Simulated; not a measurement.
# BH3Br (doublet): the correlation ladder at distance B1–H4 along a hydrogen transfer = 1.658 Å, cc-pVDZ

Aim: climb from Hartree-Fock through coupled cluster and multireference methods for BH3Br (doublet) at one geometry and basis, and see what each rung misses.

Method: cc-pVDZ, core rule «outside noble gas», up to 15 orbitals frozen; program: unnamed code, Gaussian basis.

Plan: UHF; CCSD(T) on ROHF; CCSD(T) on UHF; BCCD(T) on ROHF; CISD; CCSDT(Q) on ROHF; CCSDT(Q) on UHF; CASSCF and MRCISD+Q, 3 electrons in 3 orbitals; CASSCF and NEVPT2, 3 electrons in 3 orbitals; CASSCF and NEVPT2, 13 electrons in 11 orbitals.

8 further runs of the same task are left out: 1 for a known fault of the program, 5 that didn't finish, 2 set aside as unsound or not needed.

### 1 What is computed

The geometry derives from fragments relaxed apart (PBE0/def2-TZVP) and kept rigid, so it is no stationary point. A hydrogen atom is moved between rigid fragments. No spin-orbit coupling is included. The filled d shell of Br may be among the frozen orbitals whatever the setting's name suggests; the logs give the count.

5 atoms, charge 0, spin multiplicity 2.

Atoms are counted from 1 here; the program's logs count them from 0.

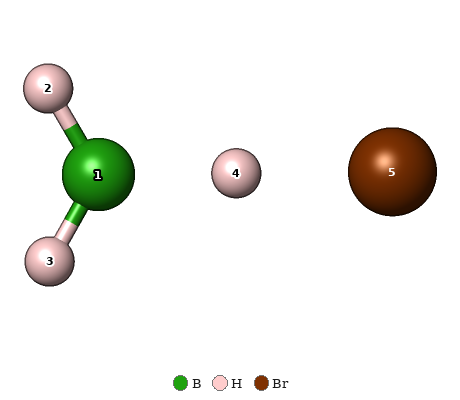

The geometry (boron green, hydrogen pink, bromine brown); atoms are numbered from 1 in the order of the file.

In the tables R marks a restricted open-shell determinant and U an unrestricted one; 'valence' is the active space of 13 electrons in 11 orbitals; 'pair' is the active space of 3 electrons in 3 orbitals; energies count from the table's Hartree-Fock row.

### 2 UHF

The input, in.yaml:

```yaml
crystal:
  periodic: [false, false, false]
  atoms:
    - {symbol: B, position_ang: [-3.019973, 0.000000, 0.000000]}
    - {symbol: H, position_ang: [-3.616706, 1.033571, 0.000000]}
    - {symbol: H, position_ang: [-3.616706, -1.033571, 0.000000]}
    - {symbol: H, position_ang: [-1.361973, 0.000000, 0.000000]}
    - {symbol: Br, position_ang: [0.517027, 0.000000, 0.000000]}
basis:
  gaussian: {orbitals: cc-pVDZ}
magnetization: {spin_polarized: true, initial_magnetization: 1}
hamiltonian: {xc: hf}
output: {orbitals: {seedname: orbitals}}
```

The run is started by

```console
> dft run in.yaml --threads 1 --pin off --events-out ev --progress --plain --max-ram 2393MiB
```

The program printed:

```text
Functional definition: HF
  name "HF"
  cite "Fock, Z. Phys. 61, 126 (1930) doi:10.1007/BF01340294"
  parent pbe
  exchange = exact_x
  correlation = 0
580 factors; integrals over basis functions are off by at most 1.5e-3 eV
mean field evaluation 1: about -70712.8997 eV, gradient 1.1e1 eV
mean field evaluation 2: about -70712.9137 eV, gradient 1.1e1 eV
mean field evaluation 4: about -70714.3667 eV, gradient 2.1e0 eV
mean field evaluation 8: about -70714.5109 eV, gradient 1.5e-1 eV
mean field evaluation 16: about -70713.5673 eV, gradient 5.0e0 eV
mean field evaluation 32: about -70713.2563 eV, gradient 4.3e-1 eV
mean field evaluation 64: about -70711.3529 eV, gradient 1.4e1 eV
mean field evaluation 96: about -70707.9619 eV, gradient 9.6e0 eV
mean field -70714.51166868 eV, -2598.7103718065 hartree, gradient 2.7e-5 eV, S^2 0.814217; 0 other end points of the search recorded, 0 dependent functions left out
reference -70714.51166868 eV, -2598.7103718065 hartree; 22, 21 occupied and 34, 35 virtual orbitals, 580 factors
Total energy: -70714.51166868 eV, -2598.7103718065 hartree
```

It took 0.99 s on 1 thread of Intel Xeon 6975P-C, shared host.

From the report: ⟨S²⟩ of the determinant 0.814 (pure doublet: 0.75).

### 3 CCSD(T) on ROHF

in.yaml: that of step 2 with these lines changed.

```diff
@@ -10,4 +10,3 @@
   gaussian: {orbitals: cc-pVDZ}
-magnetization: {spin_polarized: true, initial_magnetization: 1}
-hamiltonian: {xc: hf}
-output: {orbitals: {seedname: orbitals}}
+magnetization: {spin_polarized: false, initial_magnetization: 1}
+correlation: {method: ccsd_t, electrons: outside_noble_gas}
```

The command is unchanged.

The program printed, shortened:

```text
Functional definition: HF
  name "HF"
  cite "Fock, Z. Phys. 61, 126 (1930) doi:10.1007/BF01340294"
  parent pbe
[...]
580 factors; integrals over basis functions are off by at most 1.5e-3 eV
[...]
mean field -70714.20919846 eV, -2598.6992562309 hartree, gradient 4.0e-6 eV, S^2 0.750000; 13 other end points of the search recorded, 0 dependent functions left out
[...]
determinant -70714.20919846 eV, -2598.6992562309 hartree, with singles and doubles -70720.87353413 eV, -2598.9441660495 hartree
determinant -70713.15092947 eV, -2598.6603655629 hartree, with singles and doubles -70719.64086529 eV, -2598.8988663052 hartree
determinant -70713.14070847 eV, -2598.6599899479 hartree, with singles and doubles -70719.63126602 eV, -2598.8985135387 hartree
determinant -70711.09607479 eV, -2598.5848510461 hartree, with singles and doubles -70718.12558307 eV, -2598.8431807108 hartree
15 core orbitals not correlated: weight in the atoms' cores, before any rotation towards them, 1.000 or more for the frozen orbitals, at most 0.000 for the correlated occupied ones
reference -70714.20919846 eV, -2598.6992562309 hartree; 7, 6 occupied and 34, 35 virtual orbitals, 580 factors
second order -5.55656340 eV of doubles, -0.12420911 eV of singles
cycle   1  -6.66414390 eV  change    1.9e-4 eV  update   9.7e-4
[...]
cycle   7  -6.66426028 eV  change   -1.4e-5 eV  update   4.6e-6
perturbative correction -0.12250967 eV, -0.0045021475 hartree
Total energy: -70720.99596842 eV, -2598.9486654266 hartree
```

Run time: 5.5 s. Hardware: 1 thread of Intel Xeon 6975P-C, shared host.

From the report: correlation -6.7868 eV; T1 0.022; largest double amplitude 0.08.

### 4 CCSD(T) on UHF

in.yaml: that of step 3 with these lines changed.

```diff
@@ -10,3 +10,3 @@
   gaussian: {orbitals: cc-pVDZ}
-magnetization: {spin_polarized: false, initial_magnetization: 1}
+magnetization: {spin_polarized: true, initial_magnetization: 1}
 correlation: {method: ccsd_t, electrons: outside_noble_gas}
```

Launched as before.

The program printed, shortened:

```text
Functional definition: HF
  name "HF"
  cite "Fock, Z. Phys. 61, 126 (1930) doi:10.1007/BF01340294"
  parent pbe
[...]
580 factors; integrals over basis functions are off by at most 1.5e-3 eV
[...]
mean field -70714.51166868 eV, -2598.7103718065 hartree, gradient 2.6e-6 eV, S^2 0.814217; 14 other end points of the search recorded, 0 dependent functions left out
determinant -70714.51166868 eV, -2598.7103718065 hartree, with singles and doubles -70720.88217735 eV, -2598.9444836821 hartree
determinant -70713.24894278 eV, -2598.6639674855 hartree, with singles and doubles -70719.64507631 eV, -2598.8990210572 hartree
determinant -70713.23869326 eV, -2598.6635908227 hartree, with singles and doubles -70719.63547238 eV, -2598.8986681195 hartree
determinant -70711.31755295 eV, -2598.5929902183 hartree, with singles and doubles -70718.08170189 eV, -2598.8415681071 hartree
determinant -70711.21678606 eV, -2598.5892871036 hartree, with singles and doubles -70718.12545995 eV, -2598.8431761861 hartree
15 core orbitals not correlated: weight in the atoms' cores, before any rotation towards them, 1.000 or more for the frozen orbitals, at most 0.000 for the correlated occupied ones
reference -70714.51166868 eV, -2598.7103718065 hartree; 7, 6 occupied and 34, 35 virtual orbitals, 580 factors
second order -5.31031483 eV of doubles, -0.00000000 eV of singles
cycle   1  -6.37067071 eV  change   -1.6e-4 eV  update   3.7e-4
[...]
cycle   7  -6.37079356 eV  change   -3.3e-6 eV  update   4.4e-6
perturbative correction -0.11287524 eV, -0.0041480886 hartree
Total energy: -70720.99533748 eV, -2598.9486422401 hartree
```

It took 5.5 s on 1 thread of Intel Xeon 6975P-C, shared host.

From the report: ⟨S²⟩ of the determinant 0.814 (pure doublet: 0.75); correlation -6.4837 eV; T1 0.017; largest double amplitude 0.08.

### 5 BCCD(T) on ROHF

in.yaml: that of step 4 with these lines changed.

```diff
@@ -10,3 +10,3 @@
   gaussian: {orbitals: cc-pVDZ}
-magnetization: {spin_polarized: true, initial_magnetization: 1}
-correlation: {method: ccsd_t, electrons: outside_noble_gas}
+magnetization: {spin_polarized: false, initial_magnetization: 1}
+correlation: {method: bccd_t, electrons: outside_noble_gas}
```

The command is unchanged.

The program printed, shortened:

```text
Functional definition: HF
  name "HF"
  cite "Fock, Z. Phys. 61, 126 (1930) doi:10.1007/BF01340294"
  parent pbe
[...]
580 factors; integrals over basis functions are off by at most 1.5e-3 eV
[...]
mean field -70714.20919846 eV, -2598.6992562309 hartree, gradient 4.0e-6 eV, S^2 0.750000; 13 other end points of the search recorded, 0 dependent functions left out
[...]
determinant -70714.20919846 eV, -2598.6992562309 hartree, with singles and doubles -70720.87353413 eV, -2598.9441660495 hartree
determinant -70713.15092947 eV, -2598.6603655629 hartree, with singles and doubles -70719.64086529 eV, -2598.8988663052 hartree
determinant -70713.14070847 eV, -2598.6599899479 hartree, with singles and doubles -70719.63126602 eV, -2598.8985135387 hartree
determinant -70711.09607479 eV, -2598.5848510461 hartree, with singles and doubles -70718.12558307 eV, -2598.8431807108 hartree
15 core orbitals not correlated: weight in the atoms' cores, before any rotation towards them, 1.000 or more for the frozen orbitals, at most 0.000 for the correlated occupied ones
reference -70714.20919846 eV, -2598.6992562309 hartree; 7, 6 occupied and 34, 35 virtual orbitals, 580 factors
second order -5.55656340 eV of doubles, -0.12420911 eV of singles
cycle   1  -6.67065215 eV  change   -6.3e-3 eV  update   6.5e-3
[...]
cycle   9  -6.66585254 eV  change   -6.0e-6 eV  update   8.7e-6
perturbative correction -0.11988652 eV, -0.0044057484 hartree
Total energy: -70720.99493752 eV, -2598.9486275419 hartree
```

It took 5.5 s on 1 thread of Intel Xeon 6975P-C, shared host.

From the report: correlation -6.7857 eV; largest double amplitude 0.08.

### 6 CISD

in.yaml: that of step 5 with these lines changed.

```diff
@@ -11,2 +11,2 @@
 magnetization: {spin_polarized: false, initial_magnetization: 1}
-correlation: {method: bccd_t, electrons: outside_noble_gas}
+correlation: {active_space: {ras: {orbitals: [6, 1, 34], electrons: 13, max_holes: 2, max_particles: 2}, fixed_orbitals: true}}
```

The command is unchanged.

The program printed:

```text
Functional definition: HF
  name "HF"
  cite "Fock, Z. Phys. 61, 126 (1930) doi:10.1007/BF01340294"
  parent pbe
  exchange = exact_x
  correlation = 0
580 factors; integrals over basis functions are off by at most 1.5e-3 eV
mean field evaluation 1: about -70712.8191 eV, gradient 1.4e1 eV
mean field evaluation 2: about -70712.8329 eV, gradient 1.4e1 eV
mean field evaluation 4: about -70714.1515 eV, gradient 1.6e0 eV
mean field evaluation 8: about -70714.1925 eV, gradient 4.3e-1 eV
mean field evaluation 16: about -70714.2092 eV, gradient 4.0e-6 eV
mean field evaluation 32: about -70713.1407 eV, gradient 9.2e-6 eV
mean field evaluation 64: about -70713.1487 eV, gradient 5.8e-1 eV
mean field evaluation 96: about -70714.2057 eV, gradient 2.2e-1 eV
mean field -70714.20919846 eV, -2598.6992562309 hartree, gradient 4.0e-6 eV, S^2 0.750000; 12 other end points of the search recorded, 0 dependent functions left out
reference -70714.20919846 eV, -2598.6992562309 hartree; 22, 21 occupied and 34, 35 virtual orbitals, 580 factors
state -70720.31948710 eV, -2598.9238051968 hartree
Total energy: -70720.31948710 eV, -2598.9238051968 hartree
```

Run time: 4 s. Hardware: 1 thread of Intel Xeon 6975P-C, shared host.

From the report: 29,323 determinants.

### 7 CCSDT(Q) on ROHF

in.yaml: that of step 6 with these lines changed.

```diff
@@ -11,2 +11,2 @@
 magnetization: {spin_polarized: false, initial_magnetization: 1}
-correlation: {active_space: {ras: {orbitals: [6, 1, 34], electrons: 13, max_holes: 2, max_particles: 2}, fixed_orbitals: true}}
+correlation: {method: ccsdt_q, electrons: outside_noble_gas}
```

Same command.

The program printed, shortened:

```text
Functional definition: HF
  name "HF"
  cite "Fock, Z. Phys. 61, 126 (1930) doi:10.1007/BF01340294"
  parent pbe
[...]
1041 factors; integrals over basis functions are off by at most 2.7e-7 eV
[...]
mean field -70714.20921547 eV, -2598.6992568558 hartree, gradient 4.6e-6 eV, S^2 0.750000; 13 other end points of the search recorded, 0 dependent functions left out
[...]
determinant -70714.20921547 eV, -2598.6992568558 hartree, with singles and doubles -70720.87354427 eV, -2598.9441664222 hartree
determinant -70713.15094602 eV, -2598.6603661711 hartree, with singles and doubles -70719.64087681 eV, -2598.8988667284 hartree
determinant -70713.14072418 eV, -2598.6599905254 hartree, with singles and doubles -70719.63127680 eV, -2598.8985139348 hartree
determinant -70711.09610829 eV, -2598.5848522774 hartree, with singles and doubles -70718.12561296 eV, -2598.8431818092 hartree
15 core orbitals not correlated: weight in the atoms' cores, before any rotation towards them, 1.000 or more for the frozen orbitals, at most 0.000 for the correlated occupied ones
reference -70714.20921547 eV, -2598.6992568558 hartree; 7, 6 occupied and 34, 35 virtual orbitals, 1041 factors
second order -5.55658058 eV of doubles, -0.12420878 eV of singles
cycle   1  -6.39602934 eV  change   -7.1e-1 eV  update   6.8e-2
[...]
cycle  18  -6.80906957 eV  change   -3.9e-7 eV  update   8.7e-7
perturbative correction -0.00939852 eV, -0.0003453892 hartree
Total energy: -70721.02768355 eV, -2598.9498309363 hartree
```

Run time: 34 s. Hardware: 1 thread of Intel Xeon 6975P-C, shared host; peak memory 0.72 GiB.

From the report: correlation -6.8185 eV; T1 0.022; largest double amplitude 0.09.

(Part 1 of 2 ends here.)
